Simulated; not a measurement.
Run report: Mo, single-point calculation

- system: Mo (1 atom in the cell)
- method: DFT, PBE, plane waves, PAW, no spin polarisation

The structure derives from an entry of the Crystallography Open Database. Some settings of this run were made unusual or wrong on purpose. Figures and captions count atoms from 1; the log counts them from 0 in places.

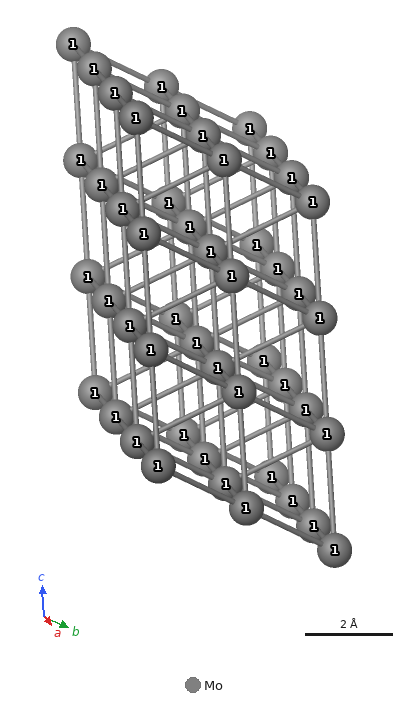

The structure as given in the input (ball-and-stick view of the cell of the calculation, repeated 3 × 2 × 3, seen slightly off an axis; atoms are numbered from 1 in the order of the input). Near neighbours in the crystal (not all of them lie inside the picture): Mo has 8 Mo at 2.72 Å.

## Input file
```yaml
crystal:
  lattice:
    - [-1.5802194356, 1.5486150469, 1.5802194356]
    - [1.5802194356, -1.5486150469, 1.5802194356]
    - [1.5802194356, 1.5486150469, -1.5802194356]
  atoms:
    - { symbol: Mo, position: [0.0, 0.0, 0.0] }
basis:
  ecutwfc: 420
kpoints:
  mp_grid: { grid: [26, 26, 26] }
hamiltonian:
  xc: pbe
scf:
  occupations: { method: methfessel_paxton, width: 5.0 }
  max_iter: 100
output:
  forces: true
  eigenvalues: true
  stress: true
```

Run as:
```bash
dft run input.yaml --threads 1 --pin off --max-ram 2560MiB --backend cpu --events-out ev --progress --plain --runs-dir out
```

## Log
```
band count auto-derived: 17 (N_el = 14.0; filled up to band 7; 11 by the electrons, moments and atoms)
Engine: dft, x86_64-unknown-linux-gnu
Pseudopotentials: kind: paw
Pseudopotential: Mo, paw, valence charge 14, recommended cutoff 420 eV (normal), Mo.paw
Functional definition: PBE
  parameter kappa = 0.804
  parameter beta = 0.06672455060314922
  exchange = pbe_x(kappa = kappa, mu = beta*pi^2/3)
  correlation = pbe_c(beta = beta)
Crystal: 1 atoms, lattice volume = 15.468 Å³
Basis set: ecut = 420 eV, 321 PW (Γ), exchange–correlation on 40×40×40 points (8 copies of the dense FFT grid, shifted against one another)
Bands: 17, of which v1, the nominal top of the filled ones, is band 7 counted from 1 (6 counted from 0)
Symmetry: 16 space group operations
Space group: I4/mmm (ITA 139), of the structure as read, at distance tolerance 2.5e-5 Å
k-points: 1330 of 17576
Non-local potential: Mo, projectors of the file, l = 0: 3, l = 1: 2, l = 2: 2, l = 3: 1
PAW form: soft (Blöchl's): semilocal exchange-correlation on the pseudo side does not see the compensation charge
PAW one-centre angular grid: Mo, 590 points (default); XC on 64 Gauss nodes
Initial density: superposition of atomic densities (neutral atoms: chi_scale 0, normalization atom), corrected by the library's trained network
Initial wavefunctions: pseudopotential atomic-orbital guess
Functional: x = pbe(κ = 0.804, μ = 0.2195149727645171), c = pbe(β = 0.06672455060314922)
SCF iter   1: F=—  HF=-4956.305279 eV  |F-HF|=—  |Δ(HF+E_count)|=         —  Δρ=2.85e-2  dr2=8.46e-2  ethr=1.77e-3  ⟨swp⟩=4.0  Hψ=110888  notcnv=0
preconditioner: auto → none  [metal: Δε(μ)=0.004 eV  Ē_g=18.372 eV  σ=5.000 eV  W_gap=0.00  n_scr=0 (ndim 8)  ℏωp=23.1 eV  f_vac=0.000  D(μ)=1.13/eV (n_scr^D=12)]
SCF iter   2: F=—  HF=-4956.281233 eV  |F-HF|=—  |Δ(HF+E_count)|=   2.40e-2  S|Δr|=    0.00e0  Δρ=1.05e-2  dr2=4.59e-3  ethr=6.04e-4  ⟨swp⟩=1.1  Hψ=33622  notcnv=0
SCF iter   3: F=—  HF=-4956.280961 eV  |F-HF|=—  |Δ(HF+E_count)|=   2.72e-4  S|Δr|=    0.00e0  Δρ=4.59e-3  dr2=9.34e-4  ethr=3.28e-5  ⟨swp⟩=1.0  Hψ=22643  notcnv=0
SCF iter   4: F=—  HF=-4956.280937 eV  |F-HF|=—  |Δ(HF+E_count)|=   2.38e-5  S|Δr|=    0.00e0  Δρ=1.64e-4  dr2=2.13e-6  ethr=6.67e-6  ⟨swp⟩=1.0  Hψ=22610  notcnv=0
SCF iter   5: F=—  HF=-4956.280937 eV  |F-HF|=—  |Δ(HF+E_count)|=   7.80e-7  S|Δr|=    0.00e0  Δρ=3.98e-5  dr2=5.98e-8  ethr=7.14e-10  ⟨swp⟩=6.2  Hψ=105350  notcnv=0
SCF iter   6: F=-4956.280937 eV  HF=-4956.280937 eV  |F-HF|=3.38e-10  |Δ(HF+E_count)|=   1.79e-8  S|Δr|=    0.00e0  Δρ=3.89e-6  dr2=7.56e-10  ethr=4.27e-10  ⟨swp⟩=2.0  Hψ=72220  notcnv=0
SCF 1 converged in 6 iterations: F = -4956.280937 eV  dr2 = 7.56e-10
  greatest PAW one-centre occupation: 0.998 electrons in one spin orbital (limit 2), on the Mo atom at site 0 (counted from 0), in its partial waves of l = 0
```

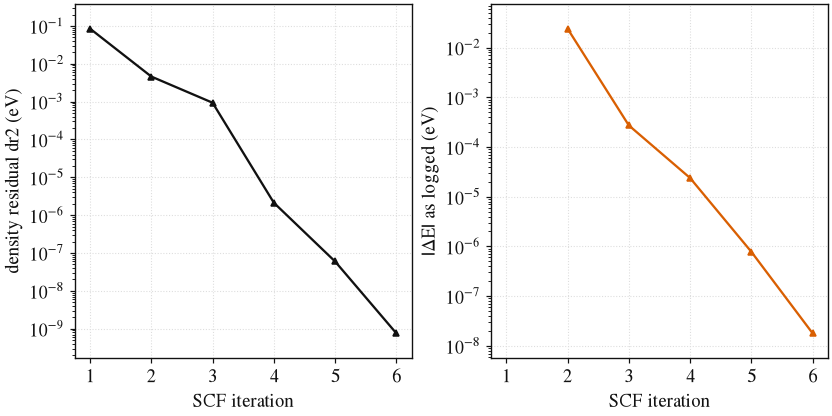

Convergence of the self-consistent field: density residual dr2 and size of the energy change against the SCF iteration. The residual falls at every step.

```
SCF converged after 6 iterations
Stability not checked: this state was not tested for a lower state beside it, because cold or Methfessel-Paxton smearing, or corrected tetrahedra, fill the levels in a way that the test cannot read (fill_not_monotonic; see scf.lower_state_search)
Free energy (F): -4956.280937 eV
Harris-Foulkes:  -4956.280937 eV  (|F-HF|=3.38e-10)
Internal energy: -4953.929698 eV  (E = F + TS)
E sigma→0 (E₀):  -4955.693127 eV
Entropy (-TS):   -2.351239 eV (-2351.239 meV/atom)
Fermi energy:    21.370241 eV
--- Per-component energies (eV) ---
  E_band       = -45.400290
  E_kinetic    = 445.035398
  E_local      = -783.562098  (includes V_loc(G=0)·N_el)
  E_nonlocal   = 145.291059
  E_hartree    = 261.218273
  E_xc         = -183.742105
  E_vxc        = -229.360679  (∫ρ·V_xc dr)
  E_paw        = -3202.252555  (= ΣΔE_a)
  E_vpaw       = -145.240865  (= ΣTr[D̂ρ^β])
  E_aug_tail   = 0.000043  (compensation charges beyond the density's cutoff)
  E_ewald      = -1635.917713
  E_smearing   = -2.351239  (= −TS)
  E_closure    = -0.000000  (closes the sum)
  Σ components = -4956.280937   (vs F -4956.280937, Δ=0.00e0)
--- Forces (eV/Å), atoms counted from 1 ---
  atom   1  Mo    -0.00000000     0.00000000    -0.00000000
  max |Σ_I F_I| component: 2.10e-31 eV/Å
--- Stress (GPa, compression-positive) ---
       29.517083       0.000000       0.000000
        0.000000      30.106950      -0.000000
        0.000000       0.000000      29.517083
  P = ⅓ Tr σ = 29.7137 GPa (297.137 kbar)
--- Band table (eV; the first three rows and the last of 1330) ---
  k-point 0: bands = ["-39.4966", "-12.7685", "-12.7685", "-12.7649", "14.1234", "20.0251", "20.2645", "20.2645", "23.1056", "23.4231", "35.9417", "35.9417", "36.3317", "47.6570", "48.0600", "50.6048", "50.6048"]
  k-point 1: bands = ["-39.4925", "-12.7900", "-12.7757", "-12.7669", "14.1912", "20.0281", "20.2568", "20.2848", "23.0921", "23.3778", "36.0390", "36.0553", "36.4268", "47.1676", "47.7050", "50.5652", "50.9585"]
  k-point 2: bands = ["-39.4806", "-12.8577", "-12.7968", "-12.7680", "14.3899", "19.9607", "20.2282", "20.4255", "23.0296", "23.2907", "36.2613", "36.3909", "36.7344", "45.9955", "47.2046", "50.4073", "51.1500"]
  k-point 1329: bands = ["-39.0174", "-13.8033", "-13.8033", "-13.7418", "15.9247", "15.9778", "25.6563", "25.6563", "25.7325", "30.3754", "30.3754", "30.9015", "41.2732", "42.2206", "42.7108", "44.3038", "56.9607"]
```

## Outcome

- outcome: converged
- space group (tolerance 0.01 Å): I4/mmm (139)
- electrons treated: 14
- free energy: −4956.2809 eV
- Fermi energy: 21.370 eV
- gap on the k-point mesh: none (metallic)
- pressure: 29.71 GPa
- largest force (length of the vector): under 0.001 eV/Å
- hardware: 1 thread of Intel Xeon (Granite Rapids), 32 GiB of memory available, shared host
- wall time: 8.3 s
- peak memory: 0.63 GiB

## Diagnosis

The input was spoiled on purpose: a smearing of electronvolts (`scf.occupations`). So wide a smearing fills empty bands and washes out gaps and moments. The program still converged, but the numbers can't be taken as results for the intended system.
